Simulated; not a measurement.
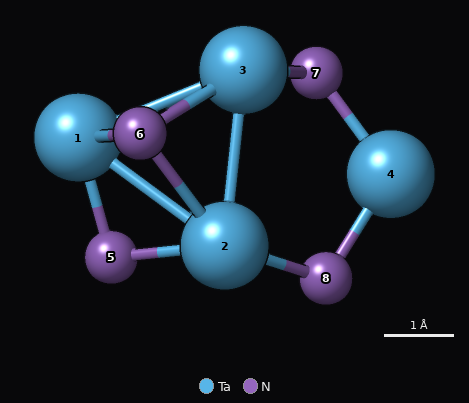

Fig. 1: The structure as given in the input (ball-and-stick view, seen at a tilt; atoms are numbered from 1 in the order of the input). Sticks mark near contacts.

Run report: Ta4N4, geometry relaxation

The run: geometry relaxation of Ta4N4, multiplicity 3. Method and program: UKS PBE0-D4/def2-SVP.

The geometry: PBE0-D4/def2-SVP start. Figures and captions count atoms from 1; the log counts them from 0 in places.

Input:
```yaml
crystal:
  periodic: [false, false, false]
  atoms:
    - {symbol: Ta, position_ang: [-2.188302, 0.004386, -0.549932]}
    - {symbol: Ta, position_ang: [0.375641, -0.916621, -0.803217]}
    - {symbol: Ta, position_ang: [-0.496375, -0.069912, 1.483102]}
    - {symbol: Ta, position_ang: [2.201009, 0.971922, 0.793075]}
    - {symbol: N, position_ang: [-0.958291, -0.097751, -1.922699]}
    - {symbol: N, position_ang: [-1.519659, -1.500365, 0.298666]}
    - {symbol: N, position_ang: [0.592906, 1.496604, 1.531271]}
    - {symbol: N, position_ang: [1.993080, 0.111727, -0.830255]}
basis:
  gaussian: {orbitals: def2-SVP}
magnetization: {spin_polarized: true, initial_magnetization: 2}
hamiltonian: {xc: pbe0, dispersion: d4}
scf: {lower_state_search: "off"}
output: {orbitals: {seedname: orbitals}}
relax: {f_tol: 0.02, max_steps: 100}
```

Launch command:
```bash
dft run in.yaml --threads 4 --pin off --events-out ev --progress --plain --max-ram 4787MiB
```

Log:
```
Functional definition: PBE0
  name "PBE0"
  cite "Adamo & Barone, J. Chem. Phys. 110, 6158 (1999) doi:10.1063/1.478522"
  cite "Perdew, Burke & Ernzerhof, Phys. Rev. Lett. 77, 3865 (1996) doi:10.1103/PhysRevLett.77.3865"
  parent pbe
  parameter a = 0.25
  parameter kappa = 0.804
  parameter beta = 0.06672455060314922
  exchange = (1 - a)*pbe_x(kappa = kappa, mu = beta*pi^2/3) + a*exact_x
  correlation = pbe_c(beta = beta)
these checks for a lower state are left out or cut short: stability, starts, cluster_reference, orbital_swaps, neighbouring_geometries, increment
2041 factors; integrals over basis functions are off by at most 2.3e-4 eV
mean field evaluation 1: about -12109.2902 eV, gradient 9.9e1 eV
mean field evaluation 2: about -11545.8797 eV, gradient 3.2e2 eV
mean field evaluation 4: about -12130.9004 eV, gradient 6.3e1 eV
mean field evaluation 8: about -12152.9679 eV, gradient 8.3e0 eV
mean field evaluation 16: about -12153.7990 eV, gradient 4.5e-1 eV
mean field evaluation 32: about -12153.8061 eV, gradient 1.2e-2 eV
mean field -12153.80619374 eV, -446.6441394742 hartree, gradient 2.4e-6 eV, S^2 2.031933; 0 other end points of the search recorded, 0 dependent functions left out
the calculation of the forces begins
reference -12153.80622856 eV, -446.6441407538 hartree; 41, 39 occupied and 143, 145 virtual orbitals, 2041 factors
relax step   1: F+E_penalty+E_count = -12154.13662568 eV  Δ(F+E_penalty+E_count) = +0.000e0 eV  max|allowed force component| = 1.263e0 eV/Å  Δτ_max = 0.0000 Å  (67 SCF iters, accepted)
these checks for a lower state are left out or cut short: stability, starts, cluster_reference, orbital_swaps, neighbouring_geometries, increment
2041 factors; integrals over basis functions are off by at most 2.3e-4 eV
mean field -12153.88466297 eV, -446.6470231653 hartree, gradient 3.0e-6 eV, S^2 2.035304; 0 other end points of the search recorded, 0 dependent functions left out
the calculation of the forces begins
reference -12153.88469785 eV, -446.6470244470 hartree; 41, 39 occupied and 143, 145 virtual orbitals, 2041 factors
relax step   2: F+E_penalty+E_count = -12154.21189920 eV  Δ(F+E_penalty+E_count) = -7.527e-2 eV  max|allowed force component| = 4.448e-1 eV/Å  Δτ_max = 0.0697 Å  (57 SCF iters, accepted)
these checks for a lower state are left out or cut short: stability, starts, cluster_reference, orbital_swaps, neighbouring_geometries, increment
2041 factors; integrals over basis functions are off by at most 2.3e-4 eV
mean field evaluation 64: about -12153.8994 eV, gradient 4.2e-6 eV
mean field -12153.89941662 eV, -446.6475653517 hartree, gradient 2.9e-6 eV, S^2 2.033203; 0 other end points of the search recorded, 0 dependent functions left out
the calculation of the forces begins
reference -12153.89945176 eV, -446.6475666432 hartree; 41, 39 occupied and 143, 145 virtual orbitals, 2041 factors
relax step   3: F+E_penalty+E_count = -12154.22465226 eV  Δ(F+E_penalty+E_count) = -1.275e-2 eV  max|allowed force component| = 2.260e-1 eV/Å  Δτ_max = 0.0425 Å  (51 SCF iters, accepted)
these checks for a lower state are left out or cut short: stability, starts, cluster_reference, orbital_swaps, neighbouring_geometries, increment
2041 factors; integrals over basis functions are off by at most 2.3e-4 eV
mean field -12153.90265400 eV, -446.6476843236 hartree, gradient 2.7e-6 eV, S^2 2.034166; 0 other end points of the search recorded, 0 dependent functions left out
the calculation of the forces begins
reference -12153.90268907 eV, -446.6476856124 hartree; 41, 39 occupied and 143, 145 virtual orbitals, 2041 factors
relax step   4: F+E_penalty+E_count = -12154.22824593 eV  Δ(F+E_penalty+E_count) = -3.594e-3 eV  max|allowed force component| = 5.353e-2 eV/Å  Δτ_max = 0.0119 Å  (45 SCF iters, accepted)
these checks for a lower state are left out or cut short: stability, starts, cluster_reference, orbital_swaps, neighbouring_geometries, increment
2041 factors; integrals over basis functions are off by at most 2.3e-4 eV
mean field -12153.90288332 eV, -446.6476927507 hartree, gradient 2.4e-6 eV, S^2 2.034111; 0 other end points of the search recorded, 0 dependent functions left out
the calculation of the forces begins
reference -12153.90291838 eV, -446.6476940393 hartree; 41, 39 occupied and 143, 145 virtual orbitals, 2041 factors
relax step   5: F+E_penalty+E_count = -12154.22843138 eV  Δ(F+E_penalty+E_count) = -1.854e-4 eV  max|allowed force component| = 1.708e-2 eV/Å  Δτ_max = 0.0037 Å  (48 SCF iters, accepted)
```

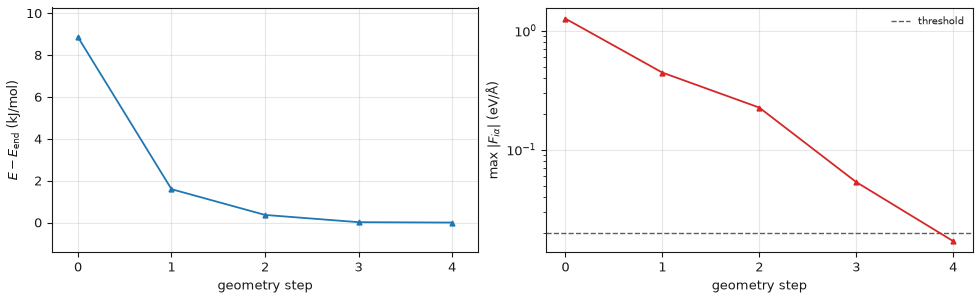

Fig. 2: Progress of the relaxation, step by step (the first geometry is step 0 here and step 1 in the log).

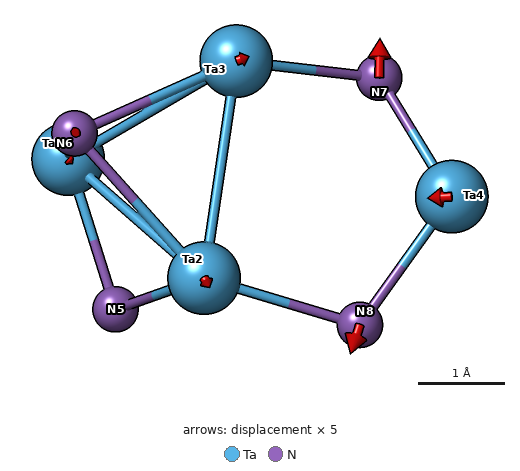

Fig. 3: The starting structure with the displacements as red arrows, magnified 5 times (ball-and-stick view, seen on its broad side). The two geometries are laid on each other by the best rigid fit. The energy falls by 8.86 kJ/mol in 4 geometry steps. Largest force component: 1.3 eV/Å at the start, 0.017 eV/Å at the end. The largest move after the best rigid fit is that of N7, 0.097 Å. By element the largest moves are N 0.097 Å, Ta 0.060 Å. Distances before and after: Ta4–N7 1.846 → 1.898 Å, Ta2–Ta3 2.589 → 2.628 Å, Ta4–N8 1.849 → 1.887 Å, Ta1–Ta3 2.646 → 2.673 Å. Among the angles that change: N7–Ta4–N8 112.7° → 118.1°, Ta3–N7–Ta4 104.7° → 100.3°, Ta2–N8–Ta4 109.4° → 105.8°. (Atoms are counted from 1 in the order of the input.)

```
Total energy: -12154.22846644 eV, -446.6596577098 hartree
Atom 0 at    -2.173087     0.006421    -0.556790 Å, force     0.014803    -0.016622     0.001997 eV/Å
Atom 1 at     0.402159    -0.924193    -0.816654 Å, force    -0.014195    -0.000425     0.007907 eV/Å
Atom 2 at    -0.473026    -0.057001     1.504920 Å, force     0.006771     0.017082    -0.011439 eV/Å
Atom 3 at     2.148843     0.954414     0.768031 Å, force     0.005047    -0.005069    -0.003476 eV/Å
Atom 4 at    -0.944286    -0.095320    -1.921929 Å, force     0.002510     0.001618     0.004145 eV/Å
Atom 5 at    -1.520388    -1.483004     0.305390 Å, force    -0.002891     0.010702    -0.002751 eV/Å
Atom 6 at     0.548267     1.526987     1.611209 Å, force    -0.011655    -0.013219     0.007550 eV/Å
Atom 7 at     2.011527     0.071685    -0.894165 Å, force    -0.000391     0.005934    -0.003933 eV/Å
Dipole moment:    -0.647429    -0.362957     0.358741 e Å
Checks for a lower state left out: stability, starts, cluster_reference, orbital_swaps, neighbouring_geometries, increment
```

Trajectory as extended XYZ (Å, eV, eV/Å), 5 frames, from step=1 to step=5:
```
8
Properties=species:S:1:pos:R:3:forces:R:3 step=1 energy=-12154.13663
Ta   -2.1883    0.0044   -0.5499    0.0814  -0.2014  -0.1538
Ta    0.3756   -0.9166   -0.8032    0.5286   0.1057  -0.2071
Ta   -0.4964   -0.0699    1.4831    0.4354   0.3392   0.2455
Ta    2.2010    0.9719    0.7931    0.8799   0.0076   0.3026
N    -0.9583   -0.0978   -1.9227   -0.1539   0.0505   0.1250
N    -1.5197   -1.5004    0.2987   -0.2716   0.1351  -0.0638
N     0.5929    1.4966    1.5313   -1.2632   0.2560   0.6669
N     1.9931    0.1117   -0.8303   -0.2366  -0.6928  -0.9154
8
Properties=species:S:1:pos:R:3:forces:R:3 step=2 energy=-12154.21190
Ta   -2.1853    0.0035   -0.5613    0.2732  -0.1385   0.1742
Ta    0.3903   -0.9307   -0.8296    0.2030   0.2871   0.3017
Ta   -0.4687   -0.0660    1.5034    0.0718   0.1827  -0.2447
Ta    2.1675    0.9666    0.7828    0.2300  -0.0895  -0.0114
N    -0.9543   -0.0948   -1.9276   -0.0820  -0.0144   0.0216
N    -1.5177   -1.4829    0.3074   -0.1117   0.0717  -0.1385
N     0.5638    1.5244    1.5882   -0.4448  -0.0507   0.2130
N     2.0044    0.0798   -0.8634   -0.1395  -0.2483  -0.3158
8
Properties=species:S:1:pos:R:3:forces:R:3 step=3 energy=-12154.22465
Ta   -2.1670    0.0121   -0.5500   -0.1439   0.0066  -0.0935
Ta    0.4061   -0.9160   -0.8111   -0.0760  -0.2260  -0.1624
Ta   -0.4750   -0.0596    1.5037    0.0294   0.0232   0.1256
Ta    2.1448    0.9514    0.7657   -0.0949   0.0297  -0.0159
N    -0.9453   -0.0987   -1.9187    0.0566   0.0758  -0.0404
N    -1.5211   -1.4835    0.3023    0.0185  -0.0263   0.0917
N     0.5394    1.5270    1.6098    0.1477  -0.0144  -0.0391
N     2.0181    0.0672   -0.9016    0.0627   0.1315   0.1339
8
Properties=species:S:1:pos:R:3:forces:R:3 step=4 energy=-12154.22825
Ta   -2.1732    0.0045   -0.5563   -0.0196   0.0300  -0.0114
Ta    0.4019   -0.9250   -0.8177    0.0126   0.0161   0.0095
Ta   -0.4724   -0.0564    1.5020   -0.0041  -0.0004   0.0535
Ta    2.1482    0.9547    0.7684    0.0126  -0.0130  -0.0184
N    -0.9436   -0.0918   -1.9209   -0.0013  -0.0295  -0.0049
N    -1.5203   -1.4836    0.3070    0.0060  -0.0168  -0.0272
N     0.5477    1.5278    1.6110   -0.0012   0.0035  -0.0026
N     2.0119    0.0700   -0.8935   -0.0051   0.0102   0.0015
8
Properties=species:S:1:pos:R:3:forces:R:3 step=5 energy=-12154.22843
Ta   -2.1731    0.0064   -0.5568    0.0148  -0.0166   0.0020
Ta    0.4022   -0.9242   -0.8167   -0.0142  -0.0004   0.0079
Ta   -0.4730   -0.0570    1.5049    0.0068   0.0171  -0.0114
Ta    2.1488    0.9544    0.7680    0.0050  -0.0051  -0.0035
N    -0.9443   -0.0953   -1.9219    0.0025   0.0016   0.0041
N    -1.5204   -1.4830    0.3054   -0.0029   0.0107  -0.0028
N     0.5483    1.5270    1.6112   -0.0117  -0.0132   0.0076
N     2.0115    0.0717   -0.8942   -0.0004   0.0059  -0.0039
```

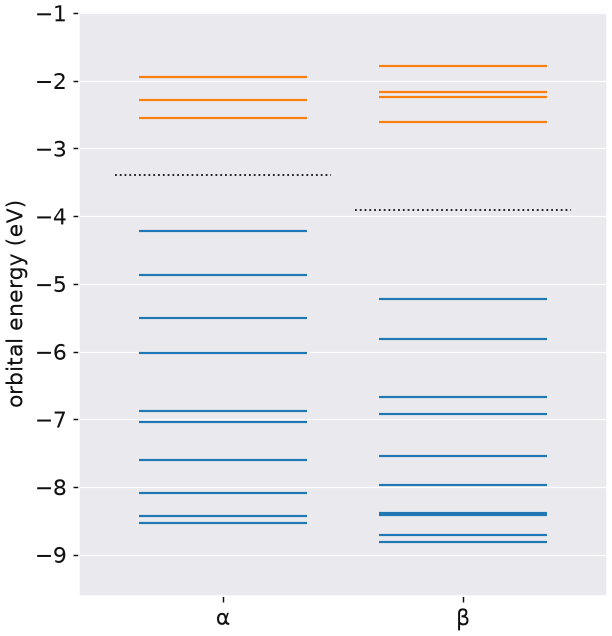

Fig. 4: Orbital energies near the frontier for α and β spins; the dotted line parts filled from empty levels, and levels within 0.02 eV of each other stand side by side. α: highest filled −4.22 eV, lowest empty −2.55 eV, 1.67 eV apart; β: highest filled −5.22 eV, lowest empty −2.60 eV, 2.62 eV apart.

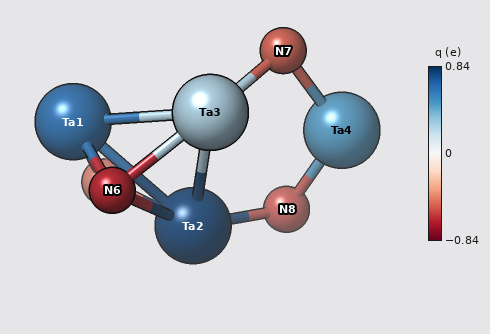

Fig. 5: Mulliken charges, as the colour of each atom (ball-and-stick view, seen at a tilt; atoms are numbered from 1 in the order of the input; Mulliken charges depend strongly on the basis). By element: Ta +0.24 to +0.80 and N −0.63 to −0.47 e.

Key numbers:

```json
{"quantity": "outcome", "value": "converged"}
{"quantity": "total energy", "value": "−12154.2285 eV"}
{"quantity": "mean-field energy", "value": "−12153.9029 eV"}
{"quantity": "dispersion energy", "value": "−0.3255 eV"}
{"quantity": "⟨S²⟩", "value": "2.034"}
{"quantity": "HOMO (either spin)", "value": "−4.22 eV"}
{"quantity": "LUMO (either spin)", "value": "−2.60 eV"}
{"quantity": "largest force (length of the vector) at the end", "value": "0.022 eV/Å"}
{"quantity": "dipole moment", "value": "3.96 D"}
{"quantity": "hardware", "value": "4 threads of Arm Neoverse V1, 23 GiB of memory available, shared host"}
{"quantity": "wall time", "value": "74 s (CPU time 4.8 min)"}
{"quantity": "peak memory", "value": "0.95 GiB"}
```
